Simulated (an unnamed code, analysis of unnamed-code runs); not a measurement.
# V_Br (site 2) (+1) in a 60-atom cell of Li6MgBr8 (Fm-3m), part 2 of 2

One charge state (+1) of a vacancy in Li6MgBr8 (Fm-3m), run in a cell of 60 host atoms with 1 Br taken out.

unnamed code; plane-wave PAW DFT, PBEsol; relaxation and single points of a defect supercell at fixed charge in a uniform background.

So far: The starting structure; Relaxing the atoms, PBEsol.

## Step 3: Single point

Level of this step: plane-wave PAW DFT, PBEsol; single point of a charged defect supercell on the structure relaxed with PBEsol (unnamed code).

This run also reports how far each state near the gap is spread.

Contents of qp1.point/input.yaml:

```yaml
crystal:
  checkpoint: "../qp1.relax_smeared.run"
  host: checkpoint
total_charge: 1
basis:
  ecutwfc: 340
  xc_grid: 2
hamiltonian:
  xc: pbesol
kpoints:
  mp_grid: { grid: [1, 1, 1] }
scf:
  occupations: { method: fermi_dirac, width: 0.01 }
  max_iter: 100
output:
  forces: true
  eigenvalues: true
  charged_corrections:
    epsilon: 3.52
    static_epsilon: 11.03
    defect_position: [0.25, 0.25, 0.75]
  eigenstates: { localisation: true }
  populations: true
  band_densities: [{ bands: [v1, v1] }, { bands: [c1, c1] }]
  write_density: true
  write_potential: true
  volumetric_format: npy
  elf: true
checkpoint:
  read: "../qp1.relax_smeared.run"
  write: "../qp1.point.run"
  compress: false
  write_wavefunctions: false
  write_every: 100000
```

Command:

```console
> dft run input.yaml --threads 4 --pin off --max-ram 7536MiB --backend cpu --events-out ev --progress --plain --runs-dir out
```

Numbers of over 12 decimals in the logs are rounded to 6 here.

Log:

```text
[...]
crystal.checkpoint: the structure is that of <dir>, a `relax` run, at its step 4: its result, under pbesol at a charge of 1 e; 59 atoms read, 0 with a starting moment; crystal.structure_sha256 for this input is
[...]
Crystal: 59 atoms, lattice volume = 1276.281 Å³
Basis set: ecut = 340 eV, 18037 PW (Γ), exchange–correlation on 144×144×144 points (8 copies of the dense FFT grid, shifted against one another)
Bands: 223, of which v1, the nominal top of the filled ones, is band 164 counted from 1 (163 counted from 0)
Symmetry: 1 space group operations
[...]
k-points: 1
[...]
SCF iter   1: F=—  HF=-97445.230488 eV  |F-HF|=—  |Δ(HF+E_count)|=         —  Δρ=2.02e-6  dr2=8.29e-8  ethr=7.98e-11  ⟨swp⟩=5.0  Hψ=535  notcnv=0
[...]
SCF iter   2: F=-97445.230488 eV  HF=-97445.230488 eV  |F-HF|=1.87e-8  |Δ(HF+E_count)|=   1.13e-8  Δρ=1.06e-6  dr2=2.18e-8  ethr=2.53e-11  ⟨swp⟩=8.0  Hψ=1228  notcnv=0
SCF 1 converged in 2 iterations: F = -97445.230488 eV  dr2 = 2.18e-8
[...]
SCF converged after 2 iterations
Free energy (F): -97445.230488 eV
[...]
Internal energy: -97445.230488 eV  (E = F + TS)
E sigma→0 (E₀):  -97445.230488 eV
Fermi energy:    4.391589 eV
[...]
--- Forces (eV/Å), atoms counted from 1 ---
  atom   1  Li     0.00005143    -0.00007039     0.00077467
  atom   2  Li    -0.00015369     0.00009061     0.00014202
  [... 4 atoms left out ...]
  atom   7  Li     0.00022567    -0.00018213    -0.00040000
  [... 1 atom left out ...]
  atom   9  Li     0.00029866    -0.00096258    -0.00084039
  [... 3 atoms left out ...]
  atom  13  Li     0.00045826    -0.00046619     0.00034070
  [... 3 atoms left out ...]
  atom  17  Li    -0.00071440     0.00051898    -0.00016102
  [... 3 atoms left out ...]
  atom  21  Li     0.00011162     0.00101746     0.00045213
  [... 14 atoms left out ...]
  atom  36  Br     0.00071572     0.00048427    -0.00097461
  [... 4 atoms left out ...]
  atom  41  Br     0.00001100     0.00018346    -0.00042871
  [... 3 atoms left out ...]
  atom  45  Br     0.00055668    -0.00108308     0.00019994
  [... 7 atoms left out ...]
  atom  53  Br     0.00079766    -0.00093673     0.00023366
  [... 6 atoms left out ...]
  max |Σ_I F_I| component: 9.59e-5 eV/Å
--- Charged-cell corrections in eV (Makov–Payne, q = +1.000 e, ε = 3.520 of the electrons, 11.030 with the ions) ---
[...]
E_corr1          = +0.535018  (monopole, q²α_M/2εL)
  F Makov-Payne    = n/a  (the rows are of the electrons' constant alone; dft place-levels tells what screens the charge)
[...]
--- Band table (eV) ---
[...]
--- Löwdin populations: 59 sites ---
  site symbol       q [e]
     0     Li      2.3997
     1     Li      2.3882
  [... 4 atoms left out ...]
     6     Li      2.3882
  [... 1 atom left out ...]
     8     Li      2.3882
  [... 3 atoms left out ...]
    12     Li      2.3882
  [... 3 atoms left out ...]
    16     Li      2.3882
  [... 3 atoms left out ...]
    20     Li      2.3882
  [... 14 atoms left out ...]
    35     Br      7.5500
  [... 4 atoms left out ...]
    40     Br      7.5500
  [... 3 atoms left out ...]
    44     Br      7.5500
  [... 7 atoms left out ...]
    52     Br      7.5500
  [... 6 atoms left out ...]
  spilling = 0.006747 (of n_electrons = 328.000000)
--- Band densities, each state counted as filled ---
  window                                       electrons  max residual (eV)  cut levels
  bands: [v1, v1]                               2.000000             3.4e-9           1
  bands: [c1, c1]                               2.000000             1.9e-4           0
```

Wall time 3.8 s (4 threads of Intel Xeon 6975P-C (Granite Rapids), shared host); peak memory 1.1 GiB; 12 s of CPU time.

From eigenstates.tsv, first k-point; energies on the run's zero. The participation number counts the atoms that a state is spread over, of 59; bands count from 0.

| spin | band | energy (eV) | occupation | participation | largest share on | share |
| --- | --- | --- | --- | --- | --- | --- |
| both | 158 | 1.970 | 2.00 | 21.8 | Br57 | 0.09 |
| both | 159 | 1.970 | 2.00 | 17.5 | Br50 | 0.08 |
| both | 160 | 1.970 | 2.00 | 22.5 | Br39 | 0.08 |
| both | 161 | 2.187 | 2.00 | 35.6 | Br35 | 0.04 |
| both | 162 | 2.187 | 2.00 | 35.7 | Br59 | 0.04 |
| both | 163 | 2.187 | 2.00 | 35.7 | Br47 | 0.04 |
| both | 164 | 6.585 | 0.00 | 28.9 | Li2 | 0.07 |
| both | 165 | 7.171 | 0.00 | 33.8 | Mg25 | 0.06 |
| both | 166 | 7.773 | 0.00 | 51.1 | Br32 | 0.03 |
| both | 167 | 7.917 | 0.00 | 57.1 | Li21 | 0.02 |
| both | 168 | 7.917 | 0.00 | 54.0 | Li9 | 0.03 |

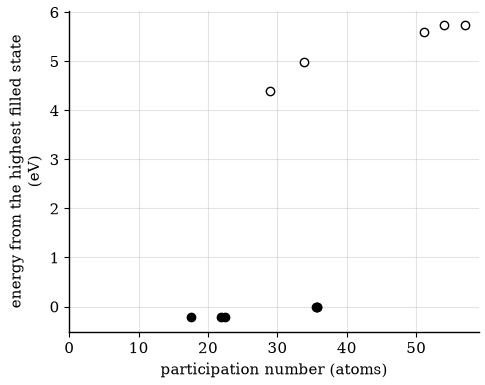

States next to the filling edge at the first k-point: energy against spread. Filled marks are occupied, open marks empty.

Under PBEsol at the zone centre alone, the highest filled state is spread over 36 of 59 atoms, and the lowest empty one, 4.40 eV above it, is spread over 29 of 59 atoms.

Löwdin populations of the atoms near the centre, and their excess over far atoms of the same element, which can also hold differences between inequivalent host sites (the log counts sites from 0):

| atom | distance from the centre (Å) | electrons | excess |
| --- | --- | --- | --- |
| Li2 | 2.93 | 2.388 | -0.012 |
| Li9 | 2.94 | 2.388 | -0.012 |
| Li17 | 2.94 | 2.388 | -0.012 |
| Li21 | 2.95 | 2.388 | -0.012 |
| Li7 | 2.95 | 2.388 | -0.012 |
| Li13 | 2.96 | 2.388 | -0.012 |
| Br41 | 3.74 | 7.550 | 0.004 |
| Br53 | 3.74 | 7.550 | 0.004 |

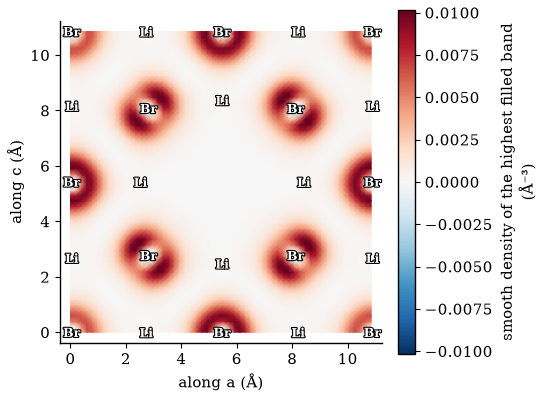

Smooth density of the highest filled band in the ac plane at fractional y = 0.250, through the centre, with atoms of Li and Br within 0.45 Å of it.

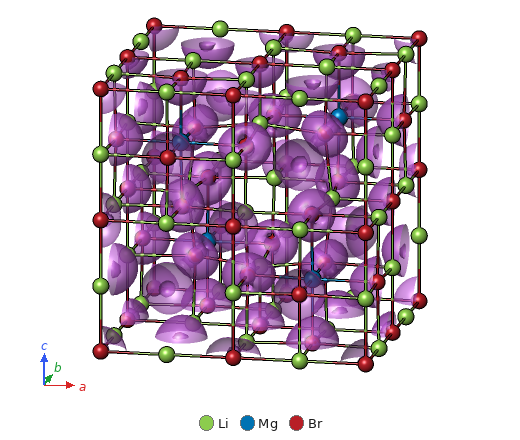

Surface of smooth density of the highest filled band = 0.0056 Å⁻³, which holds about 50 % of the integral of its size.

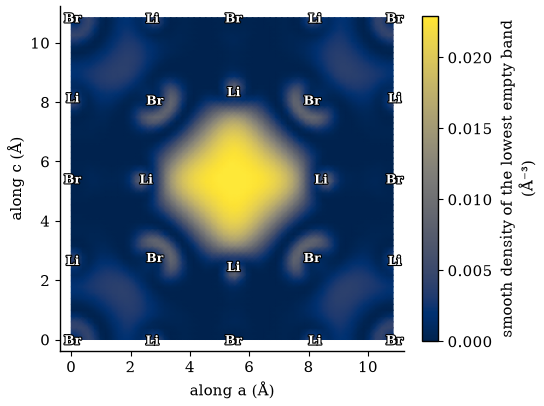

Smooth density of the lowest empty band in the ac plane at fractional y = 0.250, through the centre, with atoms of Li and Br within 0.45 Å of it.

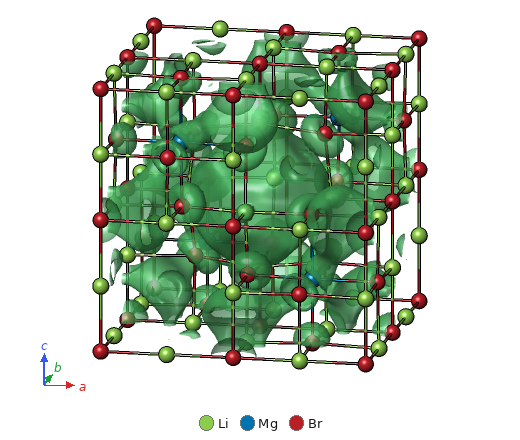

Surface of smooth density of the lowest empty band = 0.0019 Å⁻³, which holds about 70 % of the integral of its size.

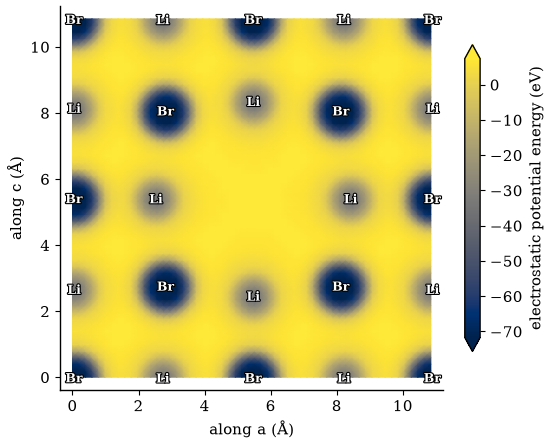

Electrostatic potential energy in the ac plane at fractional y = 0.250, through the centre, with atoms of Li and Br within 0.45 Å of it. With pseudopotentials it is smooth inside the atoms' cores, unlike the true potential.

From the caveats of place-levels on the PBEsol run of this state at the zone centre alone, each cut to its opening words:

- charge +1: its only k-point is the zone centre, where a defect's energies can be off by tenths of an eV or more

## Step 4: What came out

| Item | Value |
| --- | --- |
| charge | +1 |
| total moment | none, the run has no spin polarisation |
| energy gained in the first finished relaxation of this state as set up | 1.14 eV, from the randomly displaced start |
| largest displacement from the ideal sites | 0.24 Å |
| atoms nearest to the centre | Li 2.93, Li 2.94, Li 2.94, Li 2.95, Li 2.95, Li 2.96 Å |
| correction by place-levels, image charge and alignment (PBEsol) | -0.06 eV |
| highest filled state at the first k-point | spread over 36 of 59 atoms |
| lowest empty state at the first k-point | 4.40 eV above it, spread over 29 of 59 atoms |

**Reading.** At charge +1 the cell relaxes by 1.14 eV from its start (a figure that depends in part on that start) in its first finished relaxation; after the last one (PBEsol) atoms stand up to 0.24 Å from the ideal sites; at the first k-point the highest filled state is spread over 36 of 59 atoms and the lowest empty one lies 4.40 eV above it. place-levels (PBEsol) holds charge +1 at 0 μB, and puts (+1/0) at 3.72 eV above the valence top, with a gap of 4.69 eV. The energy fell by 1.137 eV from the randomly displaced start; against the sites as typed, Li17 ends farthest off, by 0.24 Å, once the mean shift is taken out. Against a neutral run at the same places, place-levels reads the difference in charge as narrow (1.81 Å where it is widest against the cell, wide from 1.88 Å); the carrier so read can be that of either run. Keep in mind: sampling at the zone centre alone can move energies of charged and open-shell states by tenths of an eV or more in cells of this size; PBEsol makes the gap too small and tends to spread out bound carriers.

[Logs are printed without paths, hosts, clocks, repeated set-up lines and the standing remarks that a program may print on its own settings, such as how far it seeks lower states.]

[Hosts, paths, dates, database ids (printed as entryN), source tags and the programs' standing remarks are cut or masked in the printed files.]

[A defect's name tells the site on which it was built; relaxed atoms can leave that site.]

[For some hosts the program warned that the k-mesh of the response run may be too coarse for force constants and the static dielectric constant; such warnings are not shown here.]
